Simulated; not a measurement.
**Run report: C3H15EuSi3, single-point calculation**

C3H15EuSi3 (Eu(CH2SiH3)3), multiplicity 7, computed with UKS SPW92 (LDA)/def2-TZVP.

The geometry comes from this level: PBE0-D4/def2-SVP.

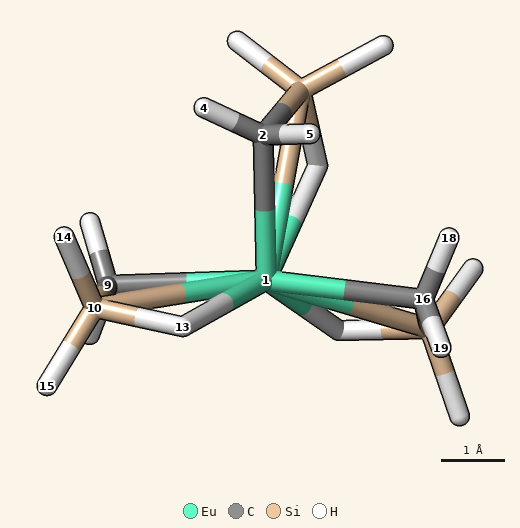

Fig. 1: The input geometry (stick view, seen at a tilt; atoms are numbered from 1 in the order of the input). Sticks mark near contacts. Bond lengths as drawn: C–Eu 2.50 to 2.54 Å, C–H 1.10 Å, C–Si 1.83 to 1.84 Å, Eu–H 2.55 to 2.62 Å, Eu–Si 3.15 to 3.21 Å and H–Si 1.49 to 1.56 Å.

### Input
```yaml
crystal:
  periodic: [false, false, false]
  atoms:
    - {symbol: Eu, position_ang: [-0.602706, 0.000427, 0.117009]}
    - {symbol: C, position_ang: [1.769921, 0.390529, 0.800384]}
    - {symbol: Si, position_ang: [2.396920, -0.130278, -0.834937]}
    - {symbol: H, position_ang: [2.108365, 1.394684, 1.101072]}
    - {symbol: H, position_ang: [1.988749, -0.335620, 1.603908]}
    - {symbol: H, position_ang: [1.144055, -0.585615, -1.641216]}
    - {symbol: H, position_ang: [2.940354, 0.970383, -1.694996]}
    - {symbol: H, position_ang: [3.280395, -1.337054, -0.961016]}
    - {symbol: C, position_ang: [-1.066585, 2.483716, -0.087905]}
    - {symbol: Si, position_ang: [-1.256256, 2.680209, 1.727176]}
    - {symbol: H, position_ang: [-0.159825, 2.908377, -0.542719]}
    - {symbol: H, position_ang: [-1.960760, 2.656954, -0.707482]}
    - {symbol: H, position_ang: [-1.298152, 1.252868, 2.305294]}
    - {symbol: H, position_ang: [-0.120570, 3.337851, 2.435706]}
    - {symbol: H, position_ang: [-2.557989, 3.264921, 2.178400]}
    - {symbol: C, position_ang: [-0.540507, -2.531943, 0.239659]}
    - {symbol: Si, position_ang: [-1.180221, -2.727040, -1.469684]}
    - {symbol: H, position_ang: [0.515434, -2.792441, 0.407364]}
    - {symbol: H, position_ang: [-1.180341, -2.905348, 1.054624]}
    - {symbol: H, position_ang: [-1.470918, -1.301008, -1.980913]}
    - {symbol: H, position_ang: [-0.236950, -3.293445, -2.478670]}
    - {symbol: H, position_ang: [-2.512424, -3.401116, -1.571068]}
basis:
  gaussian: {orbitals: def2-TZVP, initial_orbitals: start.molden}
magnetization: {spin_polarized: true, initial_magnetization: 6}
hamiltonian: {xc: lda}
scf: {omitted_lower_state_checks: [starts]}
output: {orbitals: {seedname: orbitals}}
```

Hardware: 4 threads of Arm Neoverse V2, 23 GiB of memory available, shared host.

Launched with:
```bash
dft run in.yaml --threads 4 --pin off --events-out ev --progress --plain --max-ram 6963MiB
```

### Log
```
Functional definition: SPW92
  name "SPW92"
  cite "Dirac, Proc. Camb. Phil. Soc. 26, 376 (1930) doi:10.1017/S0305004100016108"
  cite "Slater, Phys. Rev. 81, 385 (1951) doi:10.1103/PhysRev.81.385"
  cite "Perdew & Wang, Phys. Rev. B 45, 13244 (1992) doi:10.1103/PhysRevB.45.13244"
  exchange = slater_x
  correlation = pw_c
these checks for a lower state are left out or cut short: starts
basis functions trapped inside cores are left out: 1
2747 factors; their error is unknown
mean field evaluation 1: about -46176.1550 eV, gradient 2.8e1 eV
mean field evaluation 2: about -46176.9921 eV, gradient 1.1e0 eV
mean field evaluation 4: about -46176.9623 eV, gradient 2.4e-1 eV
mean field evaluation 8: about -46176.9625 eV, gradient 4.8e-5 eV
mean field -46176.96247806 eV, -1696.9720711994 hartree, gradient 1.3e-5 eV, S^2 12.565102; 0 other end points of the search recorded, 0 dependent functions left out
reference -46176.96255422 eV, -1696.9720739982 hartree; 58, 52 occupied and 328, 334 virtual orbitals, 2747 factors
Total energy: -46176.96255422 eV, -1696.9720739982 hartree
Checks for a lower state left out: starts
```

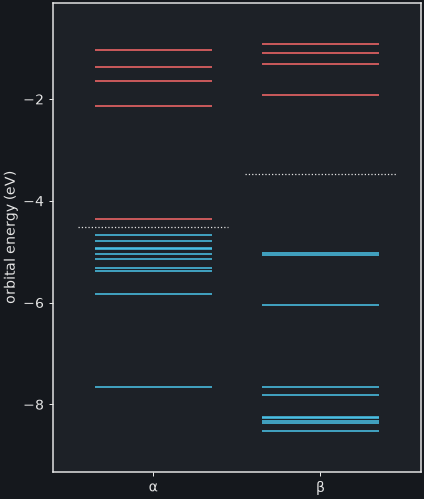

Fig. 2: Orbital energies near the frontier for α and β spins; the dotted line parts filled from empty levels, and levels within 0.02 eV of each other stand side by side. α: highest filled −4.67 eV, lowest empty −4.35 eV, 0.32 eV apart; β: highest filled −5.02 eV, lowest empty −1.93 eV, 3.09 eV apart.

### Key numbers

| quantity | value |
| --- | --- |
| outcome | converged |
| total energy | −46176.9626 eV |
| ⟨S²⟩ | 12.565 |
| SCF solution under orbital rotations | stable |
| HOMO (either spin) | −4.67 eV |
| LUMO (either spin) | −4.35 eV |
| wall time | 10 s (CPU time 36 s) |
| peak memory | 1.2 GiB |
